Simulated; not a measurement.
## Sensitivity of the G0W0 gap of BaTiO3 (Pm-3m)

A base run on BaTiO3 (Pm-3m), then changed inputs.

Method: G0W0 on PBE, plane waves, PAW.

## Step 1: The structure

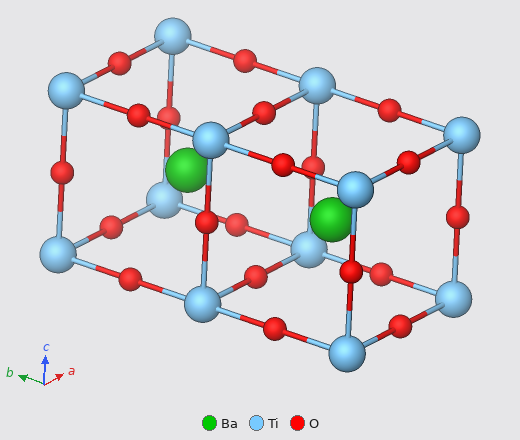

The cell as given, from a free direction (barium green, titanium blue, oxygen red). 1×2×1 cells are drawn. Some periodic images of atoms are drawn too.

The cell and positions come from the Crystallography Open Database and are kept as given unless a step says otherwise. Spin-orbit coupling is left out unless a step names it. The default PAW set here is soft_1. Its files were made with PBE.

## Step 2: The base run: 4×4×4 mesh, 83 empty bands, screening to 69 eV

Now the one-shot GW correction: screening in the RPA, then the self-energy of the levels asked for.

File input.yaml:

```yaml
crystal:
  lattice:
    - [4.006, 0.0, 0.0]
    - [0.0, 4.006, 0.0]
    - [0.0, 0.0, 4.006]
  atoms:
    - { symbol: Ba, position: [0.5, 0.5, 0.5] }
    - { symbol: Ti, position: [0.0, 0.0, 0.0] }
    - { symbol: O, position: [0.5, 0.0, 0.0] }
    - { symbol: O, position: [0.0, 0.5, 0.0] }
    - { symbol: O, position: [0.0, 0.0, 0.5] }
kpoints:
  mp_grid: { grid: [4, 4, 4] }
hamiltonian:
  xc: pbe
  pseudopotentials: { kind: paw, paw: { folder: "./paw" } }
scf:
  occupations: { method: fixed }
gw:
  n_empty_bands: 83
  ecut_chi: 69
  qp_bands: [v2, c2]
  qp_kpoints: band_edges
  screening: { model: contour_deformation }
```

The run is started by

```
$ dft run input.yaml --threads 3 --pin off --max-ram 92160MiB --backend cuda --events-out ev --progress --plain --runs-dir out --devices 1 --max-vram 13GiB
```

Numbers of over 12 decimals in the logs are rounded to 6 here.

The log of the run:

```text
GPUs: using 1 of 1 available (devices: 1).
Engine: dft, x86_64-unknown-linux-gnu
Pseudopotentials: kind: paw
Pseudopotential: Ba, paw, valence charge 10, recommended cutoff 420 eV (normal), <dir>
Pseudopotential: Ti, paw, valence charge 12, recommended cutoff 420 eV (normal), <dir>
Pseudopotential: O, paw, valence charge 6, recommended cutoff 420 eV (normal), <dir>
Functional definition: PBE
  parameter kappa = 0.804
  parameter beta = 0.066725
  exchange = pbe_x(kappa = kappa, mu = beta*pi^2/3)
  correlation = pbe_c(beta = beta)
device memory: the entry about to start is reckoned to put 0.6 GiB on a device that reports 63.2 GiB free (of which the cap on the GPU budget leaves the run 13.0 GiB)
GPU FFT provider: cuFFT
GPU libraries: cuBLAS 13.8.2, cuFFT 12.4.0, cuSOLVER 12.3.4
Crystal: 5 atoms, lattice volume = 64.288 Å³
Basis set: ecut = 420 eV, 1237 PW (Γ)
Bands: 25, of which v1, the nominal top of the filled ones, is band 20 counted from 1 (19 counted from 0)
Symmetry: 48 space group operations
Space group: Pm-3m (ITA 221), of the structure as read, at distance tolerance 4.0e-5 Å
k-points: 10 of 64
Non-local potential: Ba, projectors of the file, l = 0: 3, l = 1: 2, l = 2: 2, l = 3: 2
Non-local potential: Ti, projectors of the file, l = 0: 3, l = 1: 2, l = 2: 3, l = 3: 1
Non-local potential: O, projectors of the file, l = 0: 2, l = 1: 2, l = 2: 1
PAW form: soft (Blöchl's): semilocal exchange-correlation on the pseudo side does not see the compensation charge
PAW one-centre angular grid: Ba, 194 points (default); XC on 64 Gauss nodes
PAW one-centre angular grid: Ti, 590 points (default); XC on 64 Gauss nodes
PAW one-centre angular grid: O, 110 points (default); XC on 64 Gauss nodes
Initial density: superposition of atomic densities (chi_scale 0.1, normalization cell, long waves kept (reshape's long-wave potential 0.00 eV rms))
Initial wavefunctions: pseudopotential atomic-orbital guess
GPU buffer pool allocated for 19683 grid points (all kernels)
GPU transforms: local potential and band sums: pruned to the plane-wave sphere, on 27×27×27
Functional: x = pbe(κ = 0.804, μ = 0.219515), c = pbe(β = 0.066725)
SCF iter   1: F=—  HF=-10160.049957 eV  |F-HF|=—  |Δ(HF+E_count)|=         —  Δρ=5.09e-2  dr2=2.06e0  ethr=3.10e-3  ⟨swp⟩=4.5  Hψ=957  notcnv=0  defer=17
preconditioner: auto → Resta (q_TF=auto, 2.521 Å⁻¹)  ε∞=5.8  [insulator: Δε(μ)=2.348 eV  Ē_g=11.561 eV  n_scr=18 (ndim 8)  ℏωp=25.4 eV  f_vac=0.000  ε∞_Penn≈5.8]
SCF iter   2: F=—  HF=-10159.753018 eV  |F-HF|=—  |Δ(HF+E_count)|=   2.97e-1  Δρ=2.44e-2  dr2=4.40e-1  ethr=3.10e-3  ⟨swp⟩=3.1  Hψ=526  notcnv=0  defer=11
SCF iter   3: F=—  HF=-10159.723390 eV  |F-HF|=—  |Δ(HF+E_count)|=   2.96e-2  Δρ=1.23e-2  dr2=1.18e-1  ethr=1.10e-3  ⟨swp⟩=2.0  Hψ=430  notcnv=0  defer=20
[...]
eigenvalues of the whole cell's RPA ε∞ on this k-mesh (on a slab, of 1 + 4πα/V) = 7.0904, 7.0904, 7.0904; static W/v taken at q = 0 is 0.141035
  bands read: the sum over 103 bands ends inside a degenerate multiplet in 1 slot, whose members it reads at an even weight; the widest, k=0: bands 103 to 104 (counted from 1) at 1/2 each
  gw.qp_kpoints: band_edges: 9 of 10 stored k-points solved, in 1 pass; an edge of the gap read off the rows below is read off those points alone
    valence top: of the k-points left out ik 6 came nearest to being solved in a further pass, in band 20 (counted from 1, as in the quasiparticle table): it holds the edge there only if its correction is more favourable than any solved in that band by at least 0.560 eV; those differ by 0.086 eV
    conduction bottom: of the k-points left out ik 6 came nearest to being solved in a further pass, in band 21 (counted from 1, as in the quasiparticle table): it holds the edge there only if its correction is more favourable than any solved in that band by at least 1.385 eV; those differ by 0.074 eV
  `?` marks the rows in doubt; gw_qp.tsv's column doubts and the gw_qp event give each row's grounds
    ik  band        ε_KS         Σx   Σc(E_QP)       V_xc       Z   E_QP_lin       E_QP  E_QP is
     0    19     10.1341   -26.0321     4.8139   -21.2782  0.7247    10.1940    10.1941  root
     0    20     10.1341   -26.0321     4.8139   -21.2782  0.7247    10.1940    10.1941  root
     0    21     12.0283   -12.6294    -6.1888   -20.2840  0.7310    13.5559    13.4942  root
     0    22     12.0283   -12.6294    -6.1888   -20.2840  0.7310    13.5559    13.4942  root
     1    19      9.8070   -25.6946     4.7597   -20.9726  0.7216     9.8447     9.8447  root
     1    20      9.8070   -25.6946     4.7597   -20.9726  0.7216     9.8447     9.8447  root
     1    21     12.0900   -12.7517    -6.2804   -20.5201  0.7284    13.6436    13.5779  root
     1    22     12.9724   -14.1585    -6.1311   -21.7815  0.7092    14.5404    14.4642  root
[...]
2    22     13.7397   -14.7923    -6.7026   -23.0285  0.6850    15.3765    15.2733  root ?
[...]
4    22     13.7484   -14.7581    -6.7652   -23.0608  0.6844    15.3902    15.2858  root ?
[...]
5    21     13.7583   -14.7451    -6.8125   -23.0977  0.6838    15.4041    15.2984  root ?
     5    22     13.7583   -14.7451    -6.8125   -23.0977  0.6838    15.4041    15.2984  root ?
[...]
7    22     13.9560   -14.2508    -7.0626   -22.8412  0.6828    15.5943    15.4837  root ?
     8    19      9.7354   -25.2357     5.0824   -20.1163  0.7103     9.6984     9.6984  root
     8    20     10.2132   -25.7866     5.1106   -20.7033  0.7140    10.2405    10.2405  root
     8    21     14.0599   -14.7032    -7.0589   -23.2981  0.6772    15.7108    15.5960  root ?
     8    22     14.0599   -14.7032    -7.0589   -23.2981  0.6772    15.7108    15.5960  root ?
     9    19     10.2372   -25.8486     5.1131   -20.7734  0.7141    10.2751    10.2751  root
     9    20     10.2372   -25.8486     5.1131   -20.7734  0.7141    10.2751    10.2751  root
     9    21     14.4133   -14.7030    -7.4632   -23.7019  0.6629    16.0714    15.9489  root ?
     9    22     14.4133   -14.7030    -7.4632   -23.7019  0.6629    16.0714    15.9489  root ?
[key lines of the parts left out:]
SCF converged after 8 iterations
Free energy (F): -10159.715939 eV
Fermi energy:    10.237247 eV
```

Wall time 17 s (1 × NVIDIA H100 80GB HBM3 (shared by 6 runs) with 3 threads of AMD EPYC 7R13 (Zen 3), shared host); peak memory 1 GiB; 5.3 s of CPU time.

In the SCF lines HF is the Harris–Foulkes energy and dr2 the Hartree energy of the density residual, in eV; the loop may stop once dr2 is under the threshold and the program's other checks hold. Hψ counts applications of the Hamiltonian.

This step gave:

| Property | Result |
| --- | --- |
| bands summed | 103 |
| RPA ε∞ on this mesh (eigenvalues) | 7.090, 7.090, 7.090 |
| plane waves in the screening matrix | 81 |
| q-points in the mesh | 64 |
| G0W0 gap on the mesh | 3.219 eV |
| k of the valence top | -0.5, -0.5, -0.5 |
| k of the conduction bottom | 0, 0, 0 |
| starting gap on the mesh | 1.791 eV |
| Z at the valence top | 0.7141 |
| Z at the conduction bottom | 0.7310 |
| least direct G0W0 gap on the computed points | 3.300 eV |

The gap on the mesh goes from 1.79 eV to 3.22 eV, a correction of +1.43 eV. Between the two edge states, bare exchange in place of the xc potential would open the gap by 12.73 eV, and correlation takes back 11.30 eV.

## Step 3: Variant: norm-conserving files, smooth pair densities

This step: G0W0 on PBE, plane waves, norm-conserving pseudopotentials.

input.yaml, the sections that differ from step 2:

```yaml
hamiltonian:
  xc: pbe
  pseudopotentials: { kind: nc }
gw:
  n_empty_bands: 104
  ecut_chi: 80
  qp_bands: [v2, c2]
  qp_kpoints: band_edges
  screening: { model: contour_deformation }
  pair_densities: pseudo
# crystal, kpoints, scf: as in step 2
```

The log of the run:

```text
GPUs: using 1 of 1 available (devices: 1).
[...]
GPU FFT provider: cuFFT
GPU libraries: cuBLAS 13.8.2, cuFFT 12.4.0, cuSOLVER 12.3.4
Crystal: 5 atoms, lattice volume = 64.288 Å³
Basis set: ecut = 1240 eV, 6403 PW (Γ)
Bands: 25, of which v1, the nominal top of the filled ones, is band 20 counted from 1 (19 counted from 0)
Symmetry: 48 space group operations
[...]
k-points: 10 of 64
[...]
GPU buffer pool allocated for 110592 grid points (all kernels)
[...]
SCF iter   1: F=—  HF=-3781.150141 eV  |F-HF|=—  |Δ(HF+E_count)|=         —  Δρ=5.00e-2  dr2=1.94e0  ethr=3.10e-3  ⟨swp⟩=6.6  Hψ=1142  notcnv=0  defer=25
[...]
SCF iter   8: F=-3780.634697 eV  HF=-3780.634697 eV  |F-HF|=1.98e-8  |Δ(HF+E_count)|=   8.21e-7  Δρ=1.18e-5  dr2=7.57e-8  ethr=2.50e-10  ⟨swp⟩=17.3  Hψ=2157  notcnv=0
SCF 1 converged in 8 iterations: F = -3780.634697 eV  dr2 = 7.57e-8
[...]
NSCF: frozen V_eff on 10 k-points, pencils in batches of 32, up to order 100
[...]
NSCF: frozen V_eff on 10 k-points
G₀W₀ screening: q 1/10
[... further progress lines ...]
SCF converged after 8 iterations
Free energy (F): -3780.634697 eV
[...]
Internal energy: -3780.634697 eV  (E = F + TS)
E sigma→0 (E₀):  -3780.634697 eV
Fermi energy:    10.302197 eV
[...]
--- Band table (eV; the first three rows and the last of 10) ---
  k-point 0: bands = [... 16 lower, 9.1965, 10.1891, 10.1891, 10.1891, 12.0882, 12.0882, 12.0882, 14.2448, ... 1 higher]
  k-point 1: bands = [... 16 lower, 8.7907, 9.1075, 9.8622, 9.8622, 12.1506, 13.0357, 13.0357, 14.2475, ... 1 higher]
  k-point 2: bands = [... 16 lower, 8.4934, 8.4934, 9.6240, 9.6240, 12.2153, 13.8073, 13.8073, 14.2498, ... 1 higher]
  k-point 9: bands = [... 16 lower, 7.9596, 10.3022, 10.3022, 10.3022, 14.4849, 14.4849, 14.4849, 17.1291, ... 1 higher]
[...]
0    19     10.1891   -25.0587     4.7381   -20.3616  0.7232    10.2300    10.2301  root
     0    20     10.1891   -25.0587     4.7381   -20.3616  0.7232    10.2300    10.2301  root
     0    21     12.0882   -11.5753    -6.1710   -19.1151  0.7305    13.5079    13.4571  root
     0    22     12.0882   -11.5753    -6.1710   -19.1151  0.7305    13.5079    13.4571  root
     1    19      9.8622   -24.7963     4.6917   -20.1221  0.7203     9.8797     9.8797  root
     1    20      9.8622   -24.7963     4.6917   -20.1221  0.7203     9.8797     9.8797  root
     1    21     12.1506   -11.6812    -6.2605   -19.3356  0.7279    13.5990    13.5445  root
     1    22     13.0357   -13.0056    -6.1194   -20.5344  0.7085    14.5101    14.4451  root
[...]
8    19      9.7981   -24.3902     5.0126   -19.3241  0.7087     9.7445     9.7446  root
     8    20     10.2772   -25.0384     5.0411   -20.0204  0.7124    10.3003    10.3003  root
     8    21     14.1291   -13.3737    -7.0426   -21.8720  0.6761    15.6851    15.5847  root ?
     8    22     14.1291   -13.3737    -7.0426   -21.8720  0.6761    15.6851    15.5847  root ?
     9    19     10.3022   -25.0934     5.0430   -20.0851  0.7126    10.3369    10.3369  root
     9    20     10.3022   -25.0934     5.0430   -20.0851  0.7126    10.3369    10.3369  root
     9    21     14.4849   -13.3101    -7.4461   -22.2102  0.6616    16.0461    15.9390  root ?
     9    22     14.4849   -13.3101    -7.4461   -22.2102  0.6616    16.0461    15.9390  root ?
```

Run time: 19 s. Hardware: 1 × NVIDIA H100 80GB HBM3 (shared by 6 runs) with 3 threads; peak memory 1.2 GiB.

The G0W0 gap on the mesh is 3.120 eV.

Against the base:

```csv
setting,base,variant
files,default PAW,norm-conserving
empty bands,83,104
screening cutoff (eV),69,80
pair densities,-,pseudo
```

```csv
quantity,variant,base
starting gap on the mesh,1.786,1.791
G0W0 gap on the mesh,3.120,3.219
least direct G0W0 gap on the computed points,3.227,3.300
Z at the valence top,0.713,0.714
Z at the conduction bottom,0.731,0.731
```

## Step 4: Outcome

```
base                                         : 3.22 eV, 17 s
norm-conserving files, smooth pair densities : 3.12 eV, 19 s
```

**Reading.** Norm-conserving files, smooth pair densities: the gap moves by −0.10 eV (the plane-wave cutoff goes from 420 to 1240 eV). The variant differs from the base in files, empty bands, screening cutoff and pair densities together, so the change can't be laid to one of them. All runs here use a coarse mesh and modest cutoffs; they test settings and are not final values. The 4×4×4 mesh is coarse for this cell (its supercell is 16 Å along the shortest edge). The RPA ε∞ on it, from the PBE start, is 7.09; such meshes misread the long-range screening, most where the gap is narrow. This is the ideal cubic cell; many perovskites, halides above all, are cubic only on average, and local tilts or off-centring can widen the gap. The many-body steps are scalar-relativistic: spin-orbit coupling is not in them.

[Paths, hosts, dates, memory and timing lines, banners, echoed tables and standing remarks are left out of the program output.]

[Logs are printed without paths, hosts, clocks, repeated set-up lines and the standing remarks that a program may print on its own settings, such as how far it seeks lower states.]

[Runs of the session that timed out or met a known fault of the program may be left out.]

[Cells called generated may have been cut or substituted from an entry of the Crystallography Open Database or the Materials Project.]

[Hosts, paths, dates, database ids (printed as entryN), source tags and the programs' standing remarks are cut or masked in the printed files.]
